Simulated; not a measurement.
**C2H4FNO: a spread of methods and bases**

Aim: run C2H4FNO under a spread of inputs, and see what each costs and gives.

The runs use an electronic-structure code, Gaussian basis; the settings change from run to run.

### 1 The geometry

An earlier PBE0-D4 in a triple-zeta def2 set relaxation fixed the geometry.

SMILES `N=COCF`, 9 atoms, charge 0, spin multiplicity 1.

Atoms are counted from 1 here; the program's logs count them from 0.

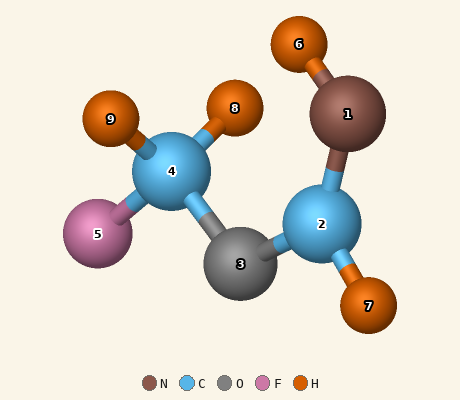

The structure; nitrogen brown, carbon blue, oxygen grey, fluorine pink, hydrogen orange; atoms are numbered from 1 in the order of the file.

### 2 PBE-QIDH/cc-pVTZ

Options: charge +1, multiplicity 2.

in.yaml reads:

```yaml
crystal:
  periodic: [false, false, false]
  atoms:
    - {symbol: N, position_ang: [0.181146, 0.893629, -1.516241]}
    - {symbol: C, position_ang: [0.981695, 0.250981, -0.789632]}
    - {symbol: O, position_ang: [0.769957, -0.414205, 0.364291]}
    - {symbol: C, position_ang: [-0.531917, -0.417064, 0.870987]}
    - {symbol: F, position_ang: [-0.491998, -1.136458, 2.012366]}
    - {symbol: H, position_ang: [-0.776107, 0.910733, -1.174148]}
    - {symbol: H, position_ang: [2.032066, 0.167154, -1.060118]}
    - {symbol: H, position_ang: [-1.219006, -0.904234, 0.168966]}
    - {symbol: H, position_ang: [-0.857436, 0.603163, 1.106431]}
basis:
  gaussian: {orbitals: cc-pVTZ}
total_charge: 1
magnetization: {spin_polarized: true, initial_magnetization: 1}
hamiltonian: {xc: {name: PBE-QIDH}}
```

On the command line:

```console
$ dft run in.yaml --threads 2 --pin off --events-out ev --progress --plain --max-ram 4352MiB
```

Output:

```text
Functional definition: PBE-QIDH
  name "PBE-QIDH"
  cite "Brémond, Sancho-García, Pérez-Jiménez & Adamo, J. Chem. Phys. 141, 031101 (2014) doi:10.1063/1.4890314"
  cite "Perdew, Burke & Ernzerhof, Phys. Rev. Lett. 77, 3865 (1996) doi:10.1103/PhysRevLett.77.3865"
  parameter a = 3^(-1/3)
  parameter c = 1/3
  exchange = (1 - a)*pbe_x + a*exact_x
  correlation = (1 - c)*pbe_c + c*(mp2_os + mp2_ss)
1220 factors; integrals over basis functions are off by at most 1.1e-3 eV
mean field evaluation 1: about -8357.8154 eV, gradient 3.8e1 eV
mean field evaluation 2: about -8358.0337 eV, gradient 3.8e1 eV
mean field evaluation 4: about -8363.8053 eV, gradient 4.2e0 eV
mean field evaluation 8: about -8364.2726 eV, gradient 1.0e0 eV
mean field evaluation 16: about -8364.3033 eV, gradient 6.7e-2 eV
mean field evaluation 32: about -8364.3035 eV, gradient 1.4e-5 eV
mean field evaluation 64: about -8364.3723 eV, gradient 3.0e-1 eV
mean field -8364.38986719 eV, -307.3856580322 hartree, gradient 2.6e-6 eV, S^2 0.770339; 4 other end points of the search recorded, 0 dependent functions left out
5 core orbitals not correlated: weight in the atoms' cores, before any rotation towards them, 1.000 or more for the frozen orbitals, at most 0.000 for the correlated occupied ones
reference -8364.38987535 eV, -307.3856583320 hartree; 15, 14 occupied and 186, 187 virtual orbitals, 1220 factors
second order -29.34087102 eV of doubles, -0.00000000 eV of singles
Total energy: -8374.17016569 eV, -307.7450773727 hartree
```

Run time: 42 s. Hardware: 2 threads of Arm Neoverse V1, shared host; peak memory 0.6 GiB.

⟨S²⟩ 0.770.

### 3 CAM-B3LYP/def2-TZVP

Options: a point charge of -1.00 e beside it, D3(BJ) dispersion.

Edit in.yaml of step 2 so:

```diff
@@ -13,5 +13,4 @@
 basis:
-  gaussian: {orbitals: cc-pVTZ}
-total_charge: 1
-magnetization: {spin_polarized: true, initial_magnetization: 1}
-hamiltonian: {xc: {name: PBE-QIDH}}
+  gaussian: {orbitals: def2-TZVP, point_charges: [{charge: -1.00, position_ang: [5.402, 0.463, -0.053]}]}
+hamiltonian: {xc: {name: CAM-B3LYP}, dispersion: d3bj}
+output: {forces: true}
```

Launched as before.

Output, shortened:

```text
Functional definition: CAM-B3LYP
  name "CAM-B3LYP"
  cite "Yanai, Tew & Handy, Chem. Phys. Lett. 393, 51 (2004) doi:10.1016/j.cplett.2004.06.011"
  cite "Iikura, Tsuneda, Yanai & Hirao, J. Chem. Phys. 115, 3540 (2001) doi:10.1063/1.1383587"
  cite "Becke, Phys. Rev. A 38, 3098 (1988) doi:10.1103/PhysRevA.38.3098"
  cite "Lee, Yang & Parr, Phys. Rev. B 37, 785 (1988) doi:10.1103/PhysRevB.37.785"
  cite "Vosko, Wilk & Nusair, Can. J. Phys. 58, 1200 (1980) doi:10.1139/p80-159"
[...]
  # Exact exchange under (alpha + beta erf(omega r))/r, Becke's under what is left of 1/r.
[...]
998 factors; their error is unknown
258 factors; integrals over basis functions are off by at most 1.5e-5 eV
[...]
mean field -8392.87032761 eV, -308.4322956479 hartree, gradient 3.8e-5 eV, S^2 0.000000; 0 other end points of the search recorded, 0 dependent functions left out
[...]
Total energy: -8392.97201253 eV, -308.4360324997 hartree
Atom 0 at     0.181146     0.893629    -1.516241 Å, force    -0.327608    -0.037984     0.076316 eV/Å
Atom 1 at     0.981695     0.250981    -0.789632 Å, force     0.706915     0.001298    -0.250209 eV/Å
Atom 2 at     0.769957    -0.414205     0.364291 Å, force    -0.514315     0.022526     0.091343 eV/Å
Atom 3 at    -0.531917    -0.417064     0.870987 Å, force     0.262584     0.197392    -0.325727 eV/Å
Atom 4 at    -0.491998    -1.136458     2.012366 Å, force    -0.084483    -0.160948     0.256643 eV/Å
Atom 5 at    -0.776107     0.910733    -1.174148 Å, force     0.009685     0.009187     0.026661 eV/Å
Atom 6 at     2.032066     0.167154    -1.060118 Å, force     0.042936     0.037056     0.110119 eV/Å
Atom 7 at    -1.219006    -0.904234     0.168966 Å, force     0.013682     0.016841     0.057024 eV/Å
Atom 8 at    -0.857436     0.603163     1.106431 Å, force     0.006197    -0.074386     0.003677 eV/Å
Dipole moment:    -0.027479     0.006811     0.072863 e Å
```

It took 3.8 s on 2 threads of Arm Neoverse V1, shared host.

Largest force 0.750 eV/Å, dipole 0.38 D.

### 4 r2SCAN/6-31G*

Options: D3(BJ) with three-body dispersion, high accuracy, the search for lower states set to full.

Edit in.yaml of step 3 so:

```diff
@@ -13,4 +13,6 @@
 basis:
-  gaussian: {orbitals: def2-TZVP, point_charges: [{charge: -1.00, position_ang: [5.402, 0.463, -0.053]}]}
-hamiltonian: {xc: {name: CAM-B3LYP}, dispersion: d3bj}
+  gaussian: {orbitals: "6-31G*"}
+hamiltonian: {xc: {name: r2SCAN}, dispersion: d3bjatm}
+accuracy: high
+scf: {lower_state_search: full}
 output: {forces: true}
```

Same command.

Output, shortened:

```text
Functional definition: r2SCAN
  name "r2SCAN"
  cite "Furness, Kaplan, Ning, Perdew & Sun, J. Phys. Chem. Lett. 11, 8208 (2020) doi:10.1021/acs.jpclett.0c02405"
  cite "Furness, Kaplan, Ning, Perdew & Sun, J. Phys. Chem. Lett. 11, 9248 (2020) doi:10.1021/acs.jpclett.0c03077"
  parent r2scan
[...]
1887 factors; integrals over basis functions are off by at most 3.4e-9 eV
[...]
mean field -8387.57994173 eV, -308.2378775528 hartree, gradient 2.3e-8 eV, S^2 0.000000; 0 other end points of the search recorded, 0 dependent functions left out
[...]
reference -8387.57994214 eV, -308.2378775676 hartree; 20, 20 occupied and 63, 63 virtual orbitals, 1887 factors
Total energy: -8387.61839804 eV, -308.2392907960 hartree
Atom 0 at     0.181146     0.893629    -1.516241 Å, force    -0.286667     0.488839    -0.677636 eV/Å
Atom 1 at     0.981695     0.250981    -0.789632 Å, force     0.383530    -0.118040     0.042646 eV/Å
Atom 2 at     0.769957    -0.414205     0.364291 Å, force     0.416236    -0.331828     0.373875 eV/Å
Atom 3 at    -0.531917    -0.417064     0.870987 Å, force    -0.322028     0.051132     0.042270 eV/Å
Atom 4 at    -0.491998    -1.136458     2.012366 Å, force     0.032810    -0.218053     0.338049 eV/Å
Atom 5 at    -0.776107     0.910733    -1.174148 Å, force    -0.202981    -0.007088     0.090231 eV/Å
Atom 6 at     2.032066     0.167154    -1.060118 Å, force     0.098980    -0.015690    -0.012911 eV/Å
Atom 7 at    -1.219006    -0.904234     0.168966 Å, force    -0.080844    -0.011881    -0.152424 eV/Å
Atom 8 at    -0.857436     0.603163     1.106431 Å, force    -0.039036     0.162610    -0.044100 eV/Å
Dipole moment:    -0.246091    -0.011893     0.114670 e Å
```

It took 7.5 s on 2 threads of Arm Neoverse V1, shared host.

Largest force 0.883 eV/Å, dipole 1.31 D.

### 5 SVWN5/cc-pVTZ-DK

Set apart from the defaults: coordinates scaled by 0.96.

in.yaml reads:

```yaml
crystal:
  periodic: [false, false, false]
  atoms:
    - {symbol: N, position_ang: [0.173900, 0.857884, -1.455591]}
    - {symbol: C, position_ang: [0.942428, 0.240942, -0.758047]}
    - {symbol: O, position_ang: [0.739159, -0.397636, 0.349719]}
    - {symbol: C, position_ang: [-0.510641, -0.400381, 0.836147]}
    - {symbol: F, position_ang: [-0.472318, -1.091000, 1.931871]}
    - {symbol: H, position_ang: [-0.745062, 0.874304, -1.127182]}
    - {symbol: H, position_ang: [1.950784, 0.160468, -1.017714]}
    - {symbol: H, position_ang: [-1.170246, -0.868065, 0.162207]}
    - {symbol: H, position_ang: [-0.823139, 0.579036, 1.062174]}
basis:
  gaussian: {orbitals: cc-pVTZ-DK}
hamiltonian: {xc: {name: SVWN5}}
```

The command is unchanged.

Output:

```text
Functional definition: SVWN5
  name "SVWN5"
  cite "Dirac, Proc. Camb. Phil. Soc. 26, 376 (1930) doi:10.1017/S0305004100016108"
  cite "Slater, Phys. Rev. 81, 385 (1951) doi:10.1103/PhysRev.81.385"
  cite "Vosko, Wilk & Nusair, Can. J. Phys. 58, 1200 (1980) doi:10.1139/p80-159"
  exchange = slater_x
  correlation = vwn5_c
1061 factors; their error is unknown
mean field evaluation 1: about -8327.5078 eV, gradient 7.2e1 eV
mean field evaluation 2: about -8311.6007 eV, gradient 1.1e2 eV
mean field evaluation 4: about -8336.8618 eV, gradient 1.2e1 eV
mean field evaluation 8: about -8337.1072 eV, gradient 3.3e-1 eV
mean field evaluation 16: about -8337.0741 eV, gradient 2.6e-4 eV
mean field -8337.07412652 eV, -306.3818230780 hartree, gradient 2.2e-5 eV, S^2 0.000000; 0 other end points of the search recorded, 0 dependent functions left out
reference -8337.07415510 eV, -306.3818241282 hartree; 20, 20 occupied and 186, 186 virtual orbitals, 1061 factors
Total energy: -8337.07415510 eV, -306.3818241282 hartree
Relativity: scalar
```

Wall time 1.5 s (2 threads of Arm Neoverse V1, shared host).

### 6 PBE/def2-mTZVP

Options: finite nuclei, D4 dispersion.

in.yaml reads:

```yaml
crystal:
  periodic: [false, false, false]
  atoms:
    - {symbol: N, position_ang: [0.181146, 0.893629, -1.516241]}
    - {symbol: C, position_ang: [0.981695, 0.250981, -0.789632]}
    - {symbol: O, position_ang: [0.769957, -0.414205, 0.364291]}
    - {symbol: C, position_ang: [-0.531917, -0.417064, 0.870987]}
    - {symbol: F, position_ang: [-0.491998, -1.136458, 2.012366]}
    - {symbol: H, position_ang: [-0.776107, 0.910733, -1.174148]}
    - {symbol: H, position_ang: [2.032066, 0.167154, -1.060118]}
    - {symbol: H, position_ang: [-1.219006, -0.904234, 0.168966]}
    - {symbol: H, position_ang: [-0.857436, 0.603163, 1.106431]}
basis:
  gaussian: {orbitals: def2-mTZVP, nuclear_model: gaussian}
hamiltonian: {xc: {name: PBE}, dispersion: d4}
output: {forces: true}
```

Launched as before.

Output, shortened:

```text
Functional definition: PBE
  name "PBE"
  cite "Perdew, Burke & Ernzerhof, Phys. Rev. Lett. 77, 3865 (1996) doi:10.1103/PhysRevLett.77.3865"
  parent pbe
[...]
977 factors; their error is unknown
[...]
mean field -8386.08508582 eV, -308.1829426111 hartree, gradient 1.7e-5 eV, S^2 0.000000; 0 other end points of the search recorded, 0 dependent functions left out
[...]
reference -8386.08511808 eV, -308.1829437968 hartree; 20, 20 occupied and 92, 92 virtual orbitals, 977 factors
Total energy: -8386.22087630 eV, -308.1879328192 hartree
Atom 0 at     0.181146     0.893629    -1.516241 Å, force    -0.174868     0.552840    -0.823884 eV/Å
Atom 1 at     0.981695     0.250981    -0.789632 Å, force     0.518637    -0.085193    -0.062457 eV/Å
Atom 2 at     0.769957    -0.414205     0.364291 Å, force     0.573880    -0.411118     0.440983 eV/Å
Atom 3 at    -0.531917    -0.417064     0.870987 Å, force    -0.358154     0.242901    -0.252120 eV/Å
Atom 4 at    -0.491998    -1.136458     2.012366 Å, force    -0.019556    -0.501892     0.814667 eV/Å
Atom 5 at    -0.776107     0.910733    -1.174148 Å, force    -0.492331     0.043423     0.120535 eV/Å
Atom 6 at     2.032066     0.167154    -1.060118 Å, force     0.271010    -0.021571    -0.069882 eV/Å
Atom 7 at    -1.219006    -0.904234     0.168966 Å, force    -0.204881    -0.099767    -0.201997 eV/Å
Atom 8 at    -0.857436     0.603163     1.106431 Å, force    -0.113738     0.280378     0.034154 eV/Å
Dipole moment:    -0.240573    -0.008133     0.106509 e Å
```

Run time: 1.6 s. Hardware: 2 threads of Arm Neoverse V1, shared host.

Largest force 1.007 eV/Å, dipole 1.26 D.

(Continued in part 2 of 2.)
